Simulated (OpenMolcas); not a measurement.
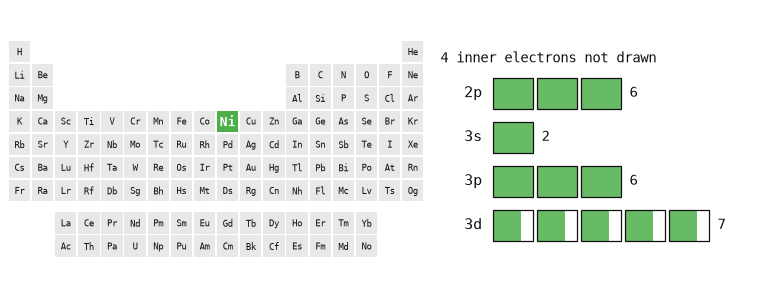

Left, the place of nickel in the periodic table; right, the outer shells of the leading configuration of the lowest level: a box for each of the 2l + 1 orbitals, shaded by the share of the shell that is filled, with the electron count at the right.

# Multiconfigurational calculation for Ni³⁺

System: Ni³⁺.
Method: state-averaged CASSCF, active space 7 electrons in the shell 3d, basis ANO-RCC-VDZ, DKH2 scalar Hamiltonian, spin-orbit coupling by RASSI with atomic mean-field integrals (OpenMolcas).

## The input
```
&GATEWAY
Coord
1

Ni 0.0 0.0 0.0
Basis=ANO-RCC-VDZ
Group=XYZ
NoMove
AngMom=0.0 0.0 0.0
AMFI
&SEWARD
&RASSCF
FileOrb=start.orb
Symmetry=1
Spin=4
nActEl=7 0 0
Inactive=3 6
Ras2=5 0
CIRoot=10 10 1
SDav=10
CIMx=300
Iter=120 100
PrWF=0.3
OrbListing=Nothing
MaxOrb=0
Atom
>>> COPY $Project.JobIph JOB001
&RASSCF
FileOrb=start.orb
Symmetry=1
Spin=2
nActEl=7 0 0
Inactive=3 6
Ras2=5 0
CIRoot=40 40 1
SDav=40
CIMx=300
Iter=120 100
PrWF=0.3
OrbListing=Nothing
MaxOrb=0
Atom
CIOnly
>>> COPY $Project.JobIph JOB002
&RASSI
NrOfJobIphs=2 10 40
1 2 3 4 5 6 7 8 9 10
1 2 3 4 5 6 7 8 9 10 11 12 13 14 15 16 17 18 19 20 21 22 23 24 25 26 27
28 29 30 31 32 33 34 35 36 37 38 39 40
IphNames
JOB001
JOB002
EJob
SpinOrbit
DIPRint=1.0
SOCoupling=1000.0
Subsets=2
MEES
Property=10
'ANGMOM' 1 'ANGMOM' 2 'ANGMOM' 3 'MLTPL  1' 1 'MLTPL  1' 2 'MLTPL  1' 3
'AMFI' 1 'AMFI' 2 'AMFI' 3 'MLTPL  2' 6
SOProperty=3
'ANGMOM' 1 'ANGMOM' 2 'ANGMOM' 3
```

The file start.orb holds starting orbitals from an earlier step. A driver script formed the levels outside the program, from RASSI's spin-orbit matrix and the active-space energies, averaged over the components of each term or state.

Launched with:
```bash
OMP_NUM_THREADS=1 MOLCAS_MEM=2252 MOLCAS_PROJECT=a pymolcas a.inp > a.log  # once for each step of the input, in one work folder
```

## Log (extracts)
```
--- SEWARD ---
Basis set label: NI.ANO-RCC...5S4P2D.

      Electronic valence basis set:
      ------------------
      Associated Effective Charge  28.000000 au
      Associated Actual Charge     28.000000 au
      Nuclear Model: Point charge

      Shell  nPrim  nBasis  Cartesian Spherical Contaminant
         s      21       5        X
         p      15       4        X
         d      10       2                 X
                  Relativistic Douglas-Kroll-Hess integrals:
                    - DKH order of Hamiltonian: 2
                    - DKH order of Properties : 0
                  Atomic mean-field integrals
--- RASSCF ---
Wave function specifications:
      -----------------------------

      Number of closed shell electrons          18
      Number of electrons in active shells       7
      Max number of holes in RAS1 space          0
      Max nr of electrons in RAS3 space          0
      Number of inactive orbitals                9
      Number of active orbitals                  5
      Number of secondary orbitals              13
      Spin quantum number                      1.5
      State symmetry                             1
Orbital specifications:
      -----------------------

      Symmetry species                           1   2
                                                ag  au
      Frozen orbitals                            0   0
      Inactive orbitals                          3   6
      Active orbitals                            5   0
      RAS1 orbitals                              0   0
      RAS2 orbitals                              5   0
      RAS3 orbitals                              0   0
      Secondary orbitals                         7   6
      Deleted orbitals                           0   0
      Number of basis functions                 15  12
      Number of CSFs                            10
      Number of root(s) required                10
      Iter CI   SX   CI       RASSCF       Energy    max ROT     max BLB   max BLB  Level Ln srch  Step   QN
          iter iter root      energy       change     param      element    value   shift minimum  type update
 Nr of preliminary CI iterations:   1
      Total energies have been shifted. Add                -1000.00 au
        1   1    2    0  -516.92050797    0.00E+00   8.20E-09    4  10 2 -9.26E-08   0.00   0.00    SX    NO
        2   1    1    0  -516.92050797   -9.09E-13   0.00E+00    4  10 2  2.29E-08   0.00   0.00    SX    NO
        3   1    1    0  -516.92050797    1.82E-12   0.00E+00    4  10 2  2.29E-08   0.00   0.00    SX    NO
        4   1    1    0  -516.92050797   -1.82E-12   0.00E+00    4  10 2  2.29E-08   0.00   0.00    SX    NO
      Convergence after  4 iterations
        5   1    1    0  -516.92050797    1.82E-12   0.00E+00    4  10 2  2.29E-08   0.00   0.00    SX    NO
      Natural orbitals and occupation numbers for root  1
      sym 1:   1.982008   1.017992   1.017992   1.982008   1.000000
      Natural orbitals and occupation numbers for root  2
      sym 1:   1.000000   1.211964   1.211964   1.788036   1.788036
      Natural orbitals and occupation numbers for root  3
      sym 1:   1.156569   1.000000   1.843431   1.156569   1.843431
::    RASSCF root number  1 Total energy:  -1516.94944039
::    RASSCF root number  2 Total energy:  -1516.94944039
::    RASSCF root number  3 Total energy:  -1516.94944039
::    RASSCF root number  4 Total energy:  -1516.94944039
::    RASSCF root number  5 Total energy:  -1516.94944039
::    RASSCF root number  6 Total energy:  -1516.94944039
::    RASSCF root number  7 Total energy:  -1516.94944039
::    RASSCF root number  8 Total energy:  -1516.85299901
::    RASSCF root number  9 Total energy:  -1516.85299901
::    RASSCF root number 10 Total energy:  -1516.85299901
--- RASSCF ---
Wave function specifications:
      -----------------------------

      Number of closed shell electrons          18
      Number of electrons in active shells       7
      Max number of holes in RAS1 space          0
      Max nr of electrons in RAS3 space          0
      Number of inactive orbitals                9
      Number of active orbitals                  5
      Number of secondary orbitals              13
      Spin quantum number                      0.5
      State symmetry                             1
Orbital specifications:
      -----------------------

      Symmetry species                           1   2
                                                ag  au
      Frozen orbitals                            0   0
      Inactive orbitals                          3   6
      Active orbitals                            5   0
      RAS1 orbitals                              0   0
      RAS2 orbitals                              5   0
      RAS3 orbitals                              0   0
      Secondary orbitals                         7   6
      Deleted orbitals                           0   0
      Number of basis functions                 15  12
      Number of CSFs                            40
      Number of root(s) required                40
      Iter CI   SX   CI       RASSCF       Energy    max ROT     max BLB   max BLB  Level Ln srch  Step   QN
          iter iter root      energy       change     param      element    value   shift minimum  type update
 Nr of preliminary CI iterations:   1
        1   1    0    0 -1516.78087172    0.00E+00   0.00E+00    8  15 1 -1.38E-02*  0.00   0.00    SX    NO
      Natural orbitals and occupation numbers for root  1
      sym 1:   1.495499   1.528463   1.295587   1.368758   1.311693
      Natural orbitals and occupation numbers for root  2
      sym 1:   1.430240   1.299174   1.406132   1.563370   1.301084
      Natural orbitals and occupation numbers for root  3
      sym 1:   1.307287   1.319129   1.485172   1.548836   1.339577
::    RASSCF root number  1 Total energy:  -1516.85225516
::    RASSCF root number  2 Total energy:  -1516.85225516
::    RASSCF root number  3 Total energy:  -1516.85225516
::    RASSCF root number  4 Total energy:  -1516.85225516
::    RASSCF root number  5 Total energy:  -1516.85225516
::    RASSCF root number  6 Total energy:  -1516.85225516
::    RASSCF root number  7 Total energy:  -1516.85225516
::    RASSCF root number  8 Total energy:  -1516.85225516
::    RASSCF root number  9 Total energy:  -1516.85225516
::    RASSCF root number 10 Total energy:  -1516.82010803
::    RASSCF root number 11 Total energy:  -1516.82010803
::    RASSCF root number 12 Total energy:  -1516.82010803
::    RASSCF root number 13 Total energy:  -1516.82010803
::    RASSCF root number 14 Total energy:  -1516.82010803
::    RASSCF root number 15 Total energy:  -1516.82010803
::    RASSCF root number 16 Total energy:  -1516.82010803
::    RASSCF root number 17 Total energy:  -1516.82010803
::    RASSCF root number 18 Total energy:  -1516.82010803
::    RASSCF root number 19 Total energy:  -1516.82010803
::    RASSCF root number 20 Total energy:  -1516.82010803
::    RASSCF root number 21 Total energy:  -1516.82010803
::    RASSCF root number 22 Total energy:  -1516.82010803
::    RASSCF root number 23 Total energy:  -1516.82010803
::    RASSCF root number 24 Total energy:  -1516.80885380
::    RASSCF root number 25 Total energy:  -1516.80885380
::    RASSCF root number 26 Total energy:  -1516.80885380
::    RASSCF root number 27 Total energy:  -1516.80885380
::    RASSCF root number 28 Total energy:  -1516.80885380
::    RASSCF root number 29 Total energy:  -1516.72366665
::    RASSCF root number 30 Total energy:  -1516.72366665
--- RASSI ---
SPIN-FREE ENERGIES:
  (Shifted by EMIN (a.u.) =      -1516.9494403884)

 SF State       Relative EMIN(au)   Rel lowest level(eV)    D:o, cm**(-1)      L_eff

     1             0.0000000000        0.0000000000              0.0000         3.0
     2             0.0000000000        0.0000000000              0.0000         3.0
     3             0.0000000000        0.0000000000              0.0000         3.0
     4             0.0000000000        0.0000000000              0.0000         3.0
     5             0.0000000000        0.0000000000              0.0000         3.0
     6             0.0000000000        0.0000000000              0.0000         3.0
     7             0.0000000000        0.0000000000              0.0000         3.0
     8             0.0964413808        2.6243036618          21166.4365         1.0
     9             0.0964413808        2.6243036618          21166.4365         1.0
    10             0.0964413808        2.6243036618          21166.4365         1.0
    11             0.0971852270        2.6445447497          21329.6919         4.0
    12             0.0971852270        2.6445447497          21329.6919         4.0
    13             0.0971852270        2.6445447497          21329.6919         4.0
    14             0.0971852270        2.6445447497          21329.6919         4.0
    15             0.0971852270        2.6445447497          21329.6919         4.0
    16             0.0971852270        2.6445447497          21329.6919         4.0
    17             0.0971852270        2.6445447497          21329.6919         4.0
    18             0.0971852270        2.6445447497          21329.6919         4.0
    19             0.0971852270        2.6445447497          21329.6919         4.0
    20             0.1293323539        3.5193126369          28385.1707         3.9
    21             0.1293323539        3.5193126369          28385.1707         4.3
    22             0.1293323539        3.5193126369          28385.1707         4.4
    23             0.1293323539        3.5193126369          28385.1707         4.3
    24             0.1293323539        3.5193126369          28385.1707         4.2
    25             0.1293323539        3.5193126369          28385.1707         4.6
    26             0.1293323539        3.5193126369          28385.1707         4.8
    27             0.1293323539        3.5193126369          28385.1707         4.7
    28             0.1293323539        3.5193126369          28385.1707         4.0
    29             0.1293323539        3.5193126369          28385.1707         4.0
    30             0.1293323539        3.5193126369          28385.1707         4.4
    31             0.1293323539        3.5193126369          28385.1707         4.8
    32             0.1293323539        3.5193126369          28385.1707         4.4
    33             0.1293323539        3.5193126369          28385.1707         4.8
    34             0.1405865901        3.8255560045          30855.1900         2.0
    35             0.1405865901        3.8255560045          30855.1900         2.0
    36             0.1405865901        3.8255560045          30855.1900         2.0
    37             0.1405865901        3.8255560045          30855.1900         2.0
    38             0.1405865901        3.8255560045          30855.1900         2.0
    39             0.2257737347        6.1436162987          49551.6072         3.0
    40             0.2257737347        6.1436162987          49551.6072         3.0
Eigenvalues of complex Hamiltonian:
   -----------------------------------
  (Shifted by EMIN (a.u.) =      -1516.9494403884)

 SO State       Relative EMIN(au)   Rel lowest level(eV)    D:o, cm**(-1)     J-value

     1            -0.0056565311        0.0000000000              0.0000         3.2
     2            -0.0056565311        0.0000000000              0.0000         4.0
     3            -0.0056565311        0.0000000000              0.0000         3.9
     4            -0.0056565311        0.0000000000              0.0000         3.7
     5            -0.0056565311        0.0000000000              0.0000         3.4
     6            -0.0056565311        0.0000000000              0.0000         4.2
     7            -0.0056565311        0.0000000000              0.0000         3.3
     8            -0.0056565311        0.0000000000              0.0000         3.5
     9            -0.0056565311        0.0000000000              0.0000         2.9
    10            -0.0056565311        0.0000000000              0.0000         3.6
    11            -0.0000984277        0.1512437005           1219.8627         3.0
    12            -0.0000984277        0.1512437005           1219.8627         3.0
    13            -0.0000984277        0.1512437005           1219.8627         2.6
    14            -0.0000984277        0.1512437005           1219.8627         2.7
    15            -0.0000984277        0.1512437005           1219.8627         3.0
    16            -0.0000984277        0.1512437005           1219.8627         2.6
    17            -0.0000984277        0.1512437005           1219.8627         2.7
    18            -0.0000984277        0.1512437005           1219.8627         2.6
    19             0.0039509095        0.2614317781           2108.5895         1.5
    20             0.0039509095        0.2614317781           2108.5895         1.9
    21             0.0039509095        0.2614317781           2108.5895         2.2
    22             0.0039509095        0.2614317781           2108.5895         1.9
    23             0.0039509095        0.2614317781           2108.5895         2.1
    24             0.0039509095        0.2614317781           2108.5895         2.0
    25             0.0067134563        0.3366045061           2714.8984         1.1
    26             0.0067134563        0.3366045061           2714.8984         1.1
    27             0.0067134563        0.3366045061           2714.8984         1.2
    28             0.0067134563        0.3366045061           2714.8984         1.2
    29             0.0944147321        2.7230777967          21963.1036         2.2
    30             0.0944147321        2.7230777967          21963.1036         1.2
    31             0.0944147321        2.7230777967          21963.1036         1.2
    32             0.0944147321        2.7230777967          21963.1036         2.3
    33             0.0944147321        2.7230777967          21963.1036         2.3
    34             0.0944147321        2.7230777967          21963.1036         2.3
    35             0.0944619455        2.7243625390          21973.4658         3.6
    36             0.0944619455        2.7243625390          21973.4658         2.9
    37             0.0944619455        2.7243625390          21973.4658         2.8
    38             0.0944619455        2.7243625390          21973.4658         3.8
    39             0.0944619455        2.7243625390          21973.4658         3.9
    40             0.0944619455        2.7243625390          21973.4658         3.8
    41             0.0944619455        2.7243625390          21973.4658         3.5
Weights of the five most important spin-orbit-free states for each spin-orbit state.

 SO State  Total energy (au)           Spin-free states, spin, and weights
 -------------------------------------------------------------------------------------------------------
    1        -0.005657       6 1.5  0.3467    4 1.5  0.1637    3 1.5  0.1499    2 1.5  0.1219    1 1.5  0.1003
    2        -0.005657       2 1.5  0.2580    1 1.5  0.2439    7 1.5  0.1713    3 1.5  0.1618    4 1.5  0.0609
    3        -0.005657       5 1.5  0.3014    7 1.5  0.2185    6 1.5  0.1951    4 1.5  0.0968    3 1.5  0.0844
    4        -0.005657       1 1.5  0.2340    2 1.5  0.2053    4 1.5  0.1402    3 1.5  0.1234    7 1.5  0.1030
    5        -0.005657       5 1.5  0.2544    7 1.5  0.2541    6 1.5  0.1987    3 1.5  0.1352    1 1.5  0.0637
    6        -0.005657       4 1.5  0.2454    6 1.5  0.2048    7 1.5  0.1720    1 1.5  0.1288    5 1.5  0.1215
    7        -0.005657       5 1.5  0.2775    4 1.5  0.2039    2 1.5  0.1773    7 1.5  0.1603    3 1.5  0.1123
    8        -0.005657       4 1.5  0.3045    5 1.5  0.1569    7 1.5  0.1482    3 1.5  0.1410    2 1.5  0.1035
    9        -0.005657       1 1.5  0.2474    3 1.5  0.2424    6 1.5  0.2242    2 1.5  0.1412    7 1.5  0.0587
   10        -0.005657       2 1.5  0.2622    1 1.5  0.2389    3 1.5  0.1846    4 1.5  0.1386    7 1.5  0.0957
   11        -0.000098       7 1.5  0.3063    2 1.5  0.1625    6 1.5  0.1556    5 1.5  0.1306    4 1.5  0.1191
   12        -0.000098       3 1.5  0.2365    1 1.5  0.2196    5 1.5  0.1560    4 1.5  0.1364    2 1.5  0.1141
```

## Spin-orbit levels, grouped by J and assigned

```tsv
Configuration	Level	E (cm⁻¹)	LS purity (%)	Landé g
3d⁷	⁴F₉/₂	0	100	1.333
3d⁷	⁴F₇/₂	1,220	100	1.238
3d⁷	⁴F₅/₂	2,109	100	1.029
3d⁷	⁴F₃/₂	2,715	100	0.400
3d⁷	⁴P₅/₂	21,960	100	1.600
3d⁷	²G₉/₂	21,970	97	1.107
3d⁷	⁴P₃/₂	22,330	95	1.716
3d⁷	⁴P₁/₂	22,930	98	2.635
3d⁷	²G₇/₂	23,150	100	0.889
3d⁷	²P₃/₂	29,020	81	1.271
3d⁷	²H₁₁/₂	29,240	100	1.091
3d⁷	²P₁/₂	30,280	98	0.702
3d⁷	²H₉/₂	30,290	98	0.914
3d⁷	²D₅/₂	31,680	99	1.202
3d⁷	²D₃/₂	33,560	85	0.881
3d⁷	²F₅/₂	50,490	100	0.857
3d⁷	²F₇/₂	51,010	100	1.143
3d⁷	²D₃/₂	78,810	100	0.800
3d⁷	²D₅/₂	79,400	100	1.200
```

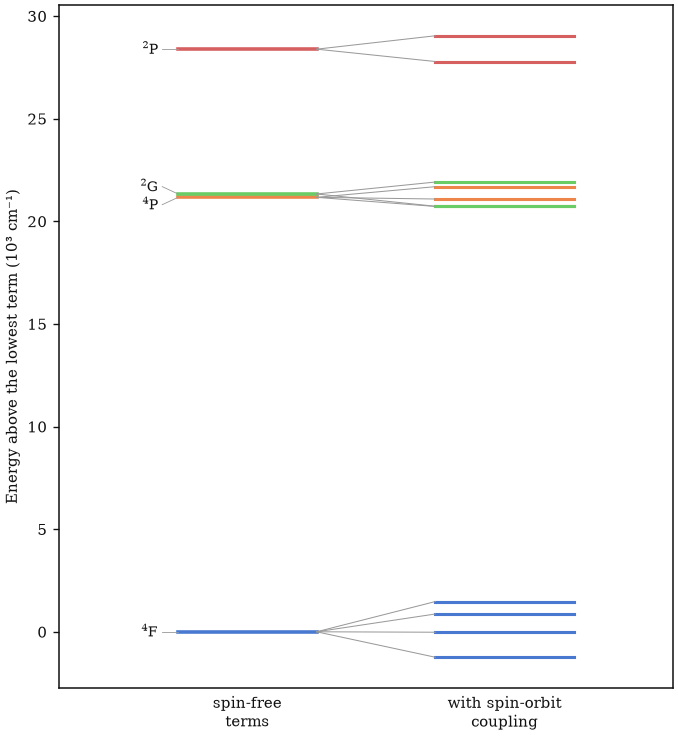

Terms of Ni³⁺ without and with spin-orbit coupling; the J values are left off. ⁴F (at 0) splits over 2,710 cm⁻¹ into J = 9/2, 7/2, 5/2, 3/2 from the bottom up (inverted); ⁴P (at 21,200 cm⁻¹) splits over 964 cm⁻¹ into J = 5/2, 3/2, 1/2 from the bottom up (inverted); ²G (at 21,300 cm⁻¹) splits over 1,180 cm⁻¹ into J = 9/2, 7/2 from the bottom up (inverted); ²P (at 28,400 cm⁻¹) splits over 1,250 cm⁻¹ into J = 3/2, 1/2 from the bottom up (inverted). The ground level lies 1,240 cm⁻¹ below the lowest term.

## Summary

| quantity | value |
| --- | --- |
| outcome | converged |
| lowest level | 3d⁷ ⁴F₉/₂ |
| first excited level | 3d⁷ ⁴F₇/₂, 1,220 cm⁻¹ (measured: 1,190) |
| energy of the lowest spin-free term | −1516.94944 hartree |
| energy of the lowest spin-orbit level | −1516.95510 hartree |
| largest spread among components of a term | 0.0 cm⁻¹ |
| hardware | 1 thread of Arm Neoverse V1, 24 GiB of memory available, shared host |
| wall time | 13 s |

## Notes

Against measured levels the run misses widely: 3d7 4P J = 3/2 comes out at 22,326 cm⁻¹ where 18,367 cm⁻¹ is measured. Without dynamic correlation the splittings between terms come out too large, often by 20 to 50 %. Caveats: small basis contracted for the neutral atom, rough for a high charge; levels of higher terms that fall inside the range are not drawn.
